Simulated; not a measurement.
# GaP (F-43m): the host for defect calculations

Before any defect goes in: GaP (F-43m) at rest, and how it screens a charge.

Main program and level: unnamed code; plane-wave PAW DFT, r2SCAN; relaxation of the host's cell and atoms; PAW set soft_1, in the first sound run; inputs show where later runs differ.

### 1. Starting point

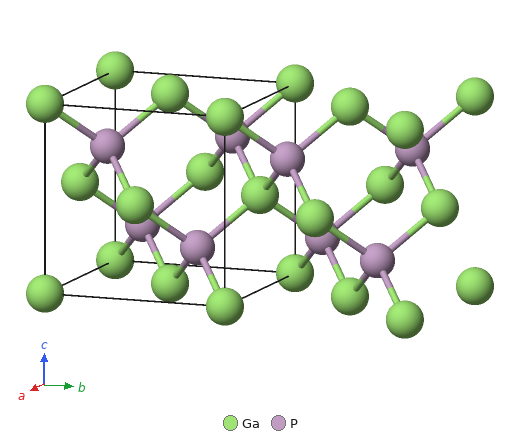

Start, viewed slightly off an axis; gallium green, phosphorus pink. 1×2×1 cells are drawn. This picture shows the conventional cell, with its axes. Bonds to atoms that aren't drawn are left out. Some periodic images of atoms are drawn too.

### 2. Host cell relaxation

Cell and atoms are relaxed together, until forces and stress fall under their thresholds.

Input file cell/input.yaml:

```yaml
crystal:
  lattice:
    - [0.0, 2.7258125, 2.7258125]
    - [2.7258125, 0.0, 2.7258125]
    - [2.7258125, 2.7258125, 0.0]
  atoms:
    - { symbol: Ga, position: [0.0, 0.0, 0.0] }
    - { symbol: P, position: [0.75, 0.75, 0.75] }
basis:
  ecutwfc: 500
  xc_grid: 2
hamiltonian:
  xc: r2scan
  pseudopotentials: { kind: paw, paw: { folder: soft_1 } }
kpoints:
  mp_grid: { grid: [9, 9, 9] }
scf:
  occupations: { method: fixed }
  max_iter: 100
relax:
  f_tol: 0.005
  max_steps: 60
  cell: {}
output:
  forces: true
  stress: true
checkpoint:
  write: "../cell.run"
  compress: false
  write_wavefunctions: false
  write_every: 100000
```

On the command line:

```console
$ dft run input.yaml --threads 32 --pin off --max-ram 84787MiB --backend cuda --events-out ev --progress --plain --runs-dir out --max-vram 78GiB
```

Numbers of over 12 decimals in the logs are rounded to 6 here.

What it wrote:

```text
[... repeated set-up lines and file paths are left out, and long positions are rounded to six places ...]
Engine: dft, aarch64-unknown-linux-gnu
Pseudopotentials: kind: paw
Pseudopotential: Ga, paw, valence charge 13, recommended cutoff 500 eV (meta_gga), soft_1/Ga.paw
Pseudopotential: P, paw, valence charge 5, recommended cutoff 500 eV (meta_gga), soft_1/P.paw
Functional definition: r2SCAN
  parameter k0 = 0.174
  parameter k1 = 0.065
  parameter a1 = 4.9479
  exchange = r2scan_x(k0 = k0, k1 = k1, a1 = a1)
  correlation = r2scan_c
device memory: the entry about to start is reckoned to put 1.1 GiB on a device that reports 174.2 GiB free (of which the cap on the GPU budget leaves the run 78.0 GiB)
GPU FFT provider: cuFFT
GPU libraries: cuBLAS 13.8.1, cuFFT 12.4.0, cuSOLVER 12.3.2
GPU matrix products: emulated (plane waves: as basis.precision tells), large ones in fixed point in workspaces of 1.00 GiB
Crystal: 2 atoms, lattice volume = 40.506 Å³
Basis set: ecut = 500 eV, 965 PW (Γ), exchange–correlation on 60×60×60 points (8 copies of the dense FFT grid, shifted against one another)
Bands: 13, of which v1, the nominal top of the filled ones, is band 9 counted from 1 (8 counted from 0)
Symmetry: 24 space group operations
Space group: F-43m (ITA 216), of the structure as read, at distance tolerance 3.4e-5 Å
k-points: 35 of 729 (time reversal used)
Non-local potential: Ga, projectors of the file, l = 0: 2, l = 1: 2, l = 2: 3, l = 3: 1
Non-local potential: P, projectors of the file, l = 0: 2, l = 1: 2, l = 2: 1
PAW form: soft (Blöchl's): semilocal exchange-correlation on the pseudo side does not see the compensation charge
PAW frozen core: Ga, regenerated for the run's functional (the file was generated under x = pbe(κ = 0.804, μ = 0.219515), c = pbe(β = 0.066725))
PAW frozen core: P, regenerated for the run's functional (the file was generated under x = pbe(κ = 0.804, μ = 0.219515), c = pbe(β = 0.066725))
PAW one-centre angular grid: Ga, 590 points (default); XC on 160 Gauss nodes
PAW one-centre angular grid: P, 302 points (default); XC on 160 Gauss nodes
Initial density: superposition of atomic densities (chi_scale 0.1, normalization cell, long waves kept (reshape's long-wave potential 0.00 eV rms))
Initial wavefunctions: pseudopotential atomic-orbital guess
GPU buffer pool allocated for 27000 grid points (all kernels)
GPU transforms: local potential and band sums: pruned to the plane-wave sphere, on 30×30×30
Functional: x = r2scan, c = r2scan; τ floored in thin density (d = 2e-4 eV/Å³)
SCF iter   1: F=—  HF=-4550.487017 eV  |Δ(HF+E_count)|=         —  Δρ=5.00e-2  dr2=6.68e-1  dr2_τ=1.70e-2  Hψ=2442
preconditioner: auto → none  [insulator: Δε(μ)=2.106 eV  Ē_g=16.230 eV  n_scr=14 (ndim 8)  ℏωp=24.8 eV  f_vac=0.000  ε∞_Penn≈3.3]
SCF iter   2: F=—  HF=-4550.468017 eV  |Δ(HF+E_count)|=   1.90e-2  Δρ=2.32e-2  dr2=1.07e-1  dr2_τ=8.48e-4  Hψ=844
SCF iter   3: F=—  HF=-4550.491845 eV  |Δ(HF+E_count)|=   2.38e-2  Δρ=5.32e-3  dr2=8.04e-3  dr2_τ=4.21e-4  Hψ=537
SCF iter   4: F=—  HF=-4550.491161 eV  |Δ(HF+E_count)|=   6.84e-4  Δρ=8.18e-4  dr2=1.40e-4  dr2_τ=1.82e-6  Hψ=659
SCF iter   5: F=—  HF=-4550.491098 eV  |Δ(HF+E_count)|=   6.26e-5  Δρ=1.88e-4  dr2=1.48e-5  dr2_τ=2.49e-7  Hψ=846
SCF iter   6: F=—  HF=-4550.491118 eV  |Δ(HF+E_count)|=   2.00e-5  Δρ=7.10e-5  dr2=2.52e-6  dr2_τ=1.21e-8  Hψ=763
SCF iter   7: F=-4550.491117 eV  HF=-4550.491117 eV  |Δ(HF+E_count)|=   8.38e-7  Δρ=1.23e-5  dr2=9.19e-8  dr2_τ=3.05e-10  Hψ=2129
SCF 1 converged in 7 iterations: F = -4550.491117 eV  dr2 = 9.19e-8
  greatest PAW one-centre occupation: 0.993 electrons in one spin orbital (limit 2), on the Ga atom at site 0 (counted from 0), in its partial waves of l = 2
relax step   1: F+E_penalty+E_count = -4550.49111727 eV  Δ(F+E_penalty+E_count) = +0.000e0 eV  max|allowed force component| = 1.295e-16 eV/Å  Δτ_max = 0.0000 Å  P = +0.006 GPa  Ω = 40.506 Å³  (7 SCF iters, dr2 threshold 1.00e-7 eV, accepted)
Initial density: handed on by an earlier stage of this run
Initial wavefunctions: pseudopotential atomic-orbital guess (no wavefunctions were taken with the density)
iter 1 solved again at ethr=1.41e-6 eV; its pass at ethr=3.10e-3 eV (dr2=2.55e-4 eV) is discarded
SCF iter   1: F=—  HF=-4550.491092 eV  |Δ(HF+E_count)|=         —  Δρ=1.19e-5  dr2=7.43e-8  dr2_τ=3.16e-10  Hψ=3638
eigensolver tolerance schedule: the retry pair's looser diagonalisation over-reported the residual by 3426.52 of it (diagonalisation noise at an unbounded share of the residual, at the tolerance the schedule requests for it); [...]
SCF iter   2: F=—  HF=-4550.491117 eV  |Δ(HF+E_count)|=   2.52e-5  Δρ=8.08e-6  dr2=9.52e-9  dr2_τ=3.52e-10  Hψ=1081
SCF iter   3: F=—  HF=-4550.491117 eV  |Δ(HF+E_count)|=  5.09e-11  Δρ=3.35e-6  dr2=1.77e-9  dr2_τ=4.58e-11  Hψ=649
SCF iter   4: F=—  HF=-4550.491117 eV  |Δ(HF+E_count)|=   2.26e-9  Δρ=1.16e-6  dr2=2.18e-10  dr2_τ=2.80e-12  Hψ=774
SCF iter   5: F=-4550.491117 eV  HF=-4550.491117 eV  |Δ(HF+E_count)|=  8.73e-11  Δρ=1.70e-7  dr2=4.49e-12  dr2_τ=9.94e-14  Hψ=3588
SCF 2 converged in 5 iterations: F = -4550.491117 eV  dr2 = 4.49e-12
relax step   2: F+E_penalty+E_count = -4550.49111736 eV  Δ(F+E_penalty+E_count) = -8.316e-8 eV  max|allowed force component| = 1.295e-16 eV/Å  Δτ_max = 0.0000 Å  P = +0.006 GPa  Ω = 40.506 Å³  stress off target by 6.22e-3 GPa  SCF on the basis re-selected at this cell (its energy is not comparable with the rows above)  (5 SCF iters)
basis re-selected at this cell: Δ(F+E_penalty+E_count) = -8.316e-8 eV, ΔP = +0.000 GPa vs the last step (what re-selecting the basis moved, of the pressure what is left beyond the Pulay correction that the steps carried, after the strain that the cell walked [...]
SCF converged after 5 iterations
Free energy (F): -4550.491117 eV
Harris-Foulkes:  -4550.491117 eV  (|F-HF|=1.82e-12)
Internal energy: -4550.491117 eV  (E = F + TS)
E sigma→0 (E₀):  -4550.491117 eV
Fermi energy:    6.875439 eV
--- Per-component energies (eV) ---
  E_band       = -67.879847
  E_kinetic    = 180.066707
  E_local      = -1678.140361  (includes V_loc(G=0)·N_el)
  E_nonlocal   = -59.009173
  E_hartree    = 1018.548268
  E_xc         = -125.718703
  E_vxc        = -123.117283  (∫ρ·V_xc dr)
  E_paw        = -2573.119914  (= ΣΔE_a)
  E_vpaw       = -430.670609  (= ΣTr[D̂ρ^β])
  E_aug_tail   = 0.000030  (compensation charges beyond the density's cutoff)
  E_vtau       = 5.894370  (kinetic-family band-sum trace: ∫τ·v_τ [+ j·A + Jᵃ·Aᵃ] dr)
  E_ewald      = -1312.374066
  E_core_change = -0.743908  (= ΣΔE_core)
  E_smearing   = -0.000000  (= −TS)
  E_closure    = -0.000000  (closes the sum)
  Σ components = -4550.491117   (vs F -4550.491117, Δ=0.00e0)
--- Forces (eV/Å), atoms counted from 1 ---
  atom   1  Ga     0.00000000    -0.00000000    -0.00000000
  atom   2  P      0.00000000     0.00000000     0.00000000
  max |Σ_I F_I| component: 3.33e-16 eV/Å
--- Stress (GPa, compression-positive) ---
        0.006220       0.000000      -0.000000
        0.000000       0.006220       0.000000
       -0.000000       0.000000       0.006220
  P = ⅓ Tr σ = 0.0062 GPa (0.062 kbar)
--- Band table (eV; the first three rows and the last of 35) ---
  k-point 0: bands = ["-8.0976", "-8.0976", "-8.0976", "-7.9858", [... 5 left out ...] "9.2367", "11.0498", "11.0498", "11.0498"]
  k-point 1: bands = ["-8.1109", "-8.0936", "-8.0936", "-7.9859", [... 5 left out ...] "9.7575", "11.3487", "11.3487", "11.5605"]
  [... further k-points left out ...]
--- Relaxed structure (1 steps of the walk, 1 accepted, 1 SCFs on fresh bases) ---
  F+E_penalty+E_count = -4550.49111736 eV   max|allowed force component| = 1.295e-16 eV/Å   (the final SCF, on the basis selected at the relaxed cell)
  cell:  # Å, volume = 40.5059 Å³
    - [0.0, 2.7258125, 2.7258125]
    - [2.7258125, 0.0, 2.7258125]
    - [2.7258125, 2.7258125, 0.0]
  atoms:
    - { symbol: Ga, position: [0.0, 0.0, 0.0] }
    - { symbol: P, position: [0.75, 0.75, 0.75] }
```

Run time: 1.7 s. Hardware: 1 × NVIDIA GB200 with 32 threads of Arm Neoverse V2, shared host; peak memory 0.97 GiB; 4.3 s of CPU time.

Little changed from the start: no atom moved by 0.005 Å and no cell edge by 0.1 %.

This step gave:

```
pressure : 0.006220 GPa
```

### 3. Dielectric tensors of the host

The response to a uniform electric field gives the electronic dielectric tensor.

This step: plane-wave PAW DFPT, PBEsol; dielectric tensors, Born charges and zone-centre modes of the host; PAW set soft_1.

Input file eps/input.yaml:

```yaml
crystal:
  lattice:
    - [0.0, 2.7258125, 2.7258125]
    - [2.7258125, 0.0, 2.7258125]
    - [2.7258125, 2.7258125, 0.0]
  atoms:
    - { symbol: Ga, position: [0.0, 0.0, 0.0] }
    - { symbol: P, position: [0.75, 0.75, 0.75] }
basis:
  ecutwfc: 420
hamiltonian:
  xc: pbesol
  pseudopotentials: { kind: paw, paw: { folder: soft_1 }, xc_functional: pbe }
kpoints:
  mp_grid: { grid: [8, 8, 8] }
scf:
  occupations: { method: fixed }
  max_iter: 100
phonons:
  method: dfpt
  dielectric: true
  rigid_motions: translations
```

What it wrote:

```text
[...]
GPU FFT provider: cuFFT
GPU libraries: cuBLAS 13.8.1, cuFFT 12.4.0, cuSOLVER 12.3.2
[...]
Crystal: 2 atoms, lattice volume = 40.506 Å³
Basis set: ecut = 420 eV, 749 PW (Γ), exchange–correlation on 54×54×54 points (8 copies of the dense FFT grid, shifted against one another)
Bands: 13, of which v1, the nominal top of the filled ones, is band 9 counted from 1 (8 counted from 0)
Symmetry: 24 space group operations
k-points: 95 of 512 (irreducible under 4 space group operations, time reversal used)
[...]
GPU buffer pool allocated for 19683 grid points (all kernels)
[...]
SCF iter   1: F=—  HF=-4484.212438 eV  |Δ(HF+E_count)|=         —  Δρ=4.46e-2  dr2=6.19e-1  Hψ=6684
[...]
SCF iter   8: F=-4484.058270 eV  HF=-4484.058270 eV  |Δ(HF+E_count)|=   2.79e-9  Δρ=2.56e-7  dr2=1.70e-11  Hψ=11144
SCF 1 converged in 8 iterations: F = -4484.058270 eV  dr2 = 1.70e-11
[...]
the response reads at least the filled bands of the reference SCF and the lowest empty band at each k-point, and that SCF's band table does not vouch for those bands. The notice of the band table in this run's record says why
DFPT response loops at Γ: preconditioner auto → none (the input reference at scf.mixing.eps_inf says where Resta's filter doesn't serve); β = 0.50; Broyden in place of MSR1
── the response to a field inside a basis, on 10×10×10 k-points: an SCF that follows is theirs, and a resumed run solves both again ──
Bands: 10, of which v1, the nominal top of the filled ones, is band 9 counted from 1 (8 counted from 0)
k-points: 110
[...]
Eigensolver: Dense (110 Hₖ)
SCF iter   1: F=—  HF=-4484.060196 eV  |Δ(HF+E_count)|=         —  Δρ=1.60e-4  dr2=9.31e-6
[...]
SCF iter   4: F=-4484.060193 eV  HF=-4484.060193 eV  |Δ(HF+E_count)|=   6.38e-8  Δρ=7.84e-6  dr2=2.19e-8
SCF 1 converged in 4 iterations: F = -4484.060193 eV  dr2 = 2.19e-8
[...]
WARN: field response: ε∞ stands inside a basis, on 10×10×10 points; [...]
SCF converged after 8 iterations
Free energy (F): -4484.058270 eV
[...]
Internal energy: -4484.058270 eV  (E = F + TS)
E sigma→0 (E₀):  -4484.058270 eV
Fermi energy:    6.973867 eV
[...]
--- Band table (eV; the first three rows and the last of 95) ---
[...]
[... further k-points left out ...]
--- Phonons (Γ-DFPT): 2 representative perturbations + reference, on 95 of 512 k-points (Σ response iterations 12) ---
  k mesh reduced under 4 symmetry operations, with k and −k counted as one. Each operation leaves every solved perturbation unchanged. A smaller set is not considered because the run solves the response to a homogeneous field
  ASR residual: 2.452e-4 → 0.000e0 eV/Å²; symmetrization residual: 9.352e-7 eV/Å²
  ASR residual per site (eV/Å²): 2.45e-4 9.22e-5
  Γ frequencies (cm⁻¹): 0.00 0.00 0.00 354.06 354.06 354.06
  ε∞ (high-frequency dielectric tensor):
       10.681431     0.000000    -0.000000
        0.000000    10.681431     0.000000
       -0.000000     0.000000    10.681431
  ε⁰ (static dielectric tensor: ions relaxed, cell fixed):
       12.715333     0.000000     0.000000
        0.000000    12.715333     0.000000
        0.000000     0.000000    12.715333
  ε⁰ − ε∞ (ionic part):
        2.033902    -0.000000     0.000000
       -0.000000     2.033902    -0.000000
        0.000000    -0.000000     2.033902
  softest optical mode at Γ: 354.06 cm⁻¹; the repairs (sum rule, projections) moved no ω² at Γ by more than (1.00 cm⁻¹)²
  Born effective charges Z* (e; rows j = field, columns β = displacement):
    site 0:
         2.12159   -0.00000    0.00000
         0.00000    2.12159    0.00000
         0.00000    0.00000    2.12159
    site 1:
        -2.12159    0.00000   -0.00000
        -0.00000   -2.12159   -0.00000
        -0.00000   -0.00000   -2.12159
  Z* charge neutrality: 1.565e-4 e pre-enforcement
  solved inside a basis spanned on kpoints, on 10×10×10 k-points transformed towards the longest dipole: ε∞ is read to err by 2.9e-2, Z* by 1.4e-2 e (field_mesh: kpoints solves on kpoints); Z* is corrected for what the basis lacks
  optical modes at Γ without the LO–TO term, one row a degenerate level:
      ω (cm⁻¹)  modes    IR ((D/Å)²/amu)
        354.06      3            14.5262
  optical modes at Γ + LO–TO along q̂ = [1.0000, 0.0000, 0.0000]:
      ω (cm⁻¹)  modes    IR ((D/Å)²/amu)
        354.06      2             9.6842
        386.30      1             4.8421
  optical modes at Γ + LO–TO along q̂ = [0.0000, 1.0000, 0.0000]:
      ω (cm⁻¹)  modes    IR ((D/Å)²/amu)
        354.06      2             9.6842
        386.30      1             4.8421
  optical modes at Γ + LO–TO along q̂ = [0.0000, 0.0000, 1.0000]:
      ω (cm⁻¹)  modes    IR ((D/Å)²/amu)
        354.06      2             9.6842
        386.30      1             4.8421
```

It took 6 s on 1 × NVIDIA GB200 with 32 threads; peak memory 1.4 GiB; 52 s of CPU time.

Electronic dielectric tensor:

```
10.68  0.00  0.00
 0.00 10.68  0.00
 0.00  0.00 10.68
```

Static dielectric tensor:

```
12.72  0.00  0.00
 0.00 12.72  0.00
 0.00  0.00 12.72
```

The electronic dielectric tensor is isotropic, 10.68. The static dielectric tensor is isotropic, 12.72.

### 4. Host on a dense mesh

This step: plane-wave PAW DFT, r2SCAN; single point of the defect-free host, a test of the k-point sampling; PAW set soft_1.

Input file dense/input.yaml:

```yaml
crystal:
  lattice:
    - [0.0, 2.7258125, 2.7258125]
    - [2.7258125, 0.0, 2.7258125]
    - [2.7258125, 2.7258125, 0.0]
  atoms:
    - { symbol: Ga, position: [0.0, 0.0, 0.0] }
    - { symbol: P, position: [0.75, 0.75, 0.75] }
basis:
  ecutwfc: 500
  xc_grid: 2
hamiltonian:
  xc: r2scan
  pseudopotentials: { kind: paw, paw: { folder: soft_1 } }
kpoints:
  mp_grid: { grid: [9, 9, 9] }
scf:
  occupations: { method: fermi_dirac, width: 0.01 }
  max_iter: 100
  lower_state_search: "off"
checkpoint:
  write: "../dense.run"
  compress: false
  write_wavefunctions: false
  write_every: 100000
```

What it wrote:

```text
[...]
GPU FFT provider: cuFFT
GPU libraries: cuBLAS 13.8.1, cuFFT 12.4.0, cuSOLVER 12.3.2
[...]
Crystal: 2 atoms, lattice volume = 40.506 Å³
Basis set: ecut = 500 eV, 965 PW (Γ), exchange–correlation on 60×60×60 points (8 copies of the dense FFT grid, shifted against one another)
Bands: 13, of which v1, the nominal top of the filled ones, is band 9 counted from 1 (8 counted from 0)
Symmetry: 24 space group operations
[...]
k-points: 35 of 729 (time reversal used)
[...]
GPU buffer pool allocated for 27000 grid points (all kernels)
[...]
SCF iter   1: F=-4550.404312 eV  HF=-4550.486929 eV  |Δ(HF+E_count)|=         —  Δρ=5.00e-2  dr2=6.68e-1  dr2_τ=1.70e-2  Hψ=3359
[...]
SCF iter   8: F=-4550.491117 eV  HF=-4550.491117 eV  |Δ(HF+E_count)|=   4.21e-8  Δρ=1.35e-6  dr2=1.19e-9  dr2_τ=5.69e-12  Hψ=1060
SCF 1 converged in 8 iterations: F = -4550.491117 eV  dr2 = 1.19e-9
[...]
SCF converged after 8 iterations
Free energy (F): -4550.491117 eV
[...]
Internal energy: -4550.491117 eV  (E = F + TS)
E sigma→0 (E₀):  -4550.491117 eV
Fermi energy:    7.798732 eV
[...]
```

Run time: 1 s. Hardware: 1 × NVIDIA GB200 with 32 threads; peak memory 1 GiB.

[end of part 1 of 2]

[Logs are printed without paths, hosts, clocks, repeated set-up lines and the standing remarks that a program may print on its own settings, such as how far it seeks lower states.]

[Hosts, paths, dates, database ids (printed as entryN), source tags and the programs' standing remarks are cut or masked in the printed files.]

[Runs of the host that timed out are not shown.]

[For some hosts the program warned that the k-mesh of the response run may be too coarse for force constants and the static dielectric constant; such warnings are not always shown.]
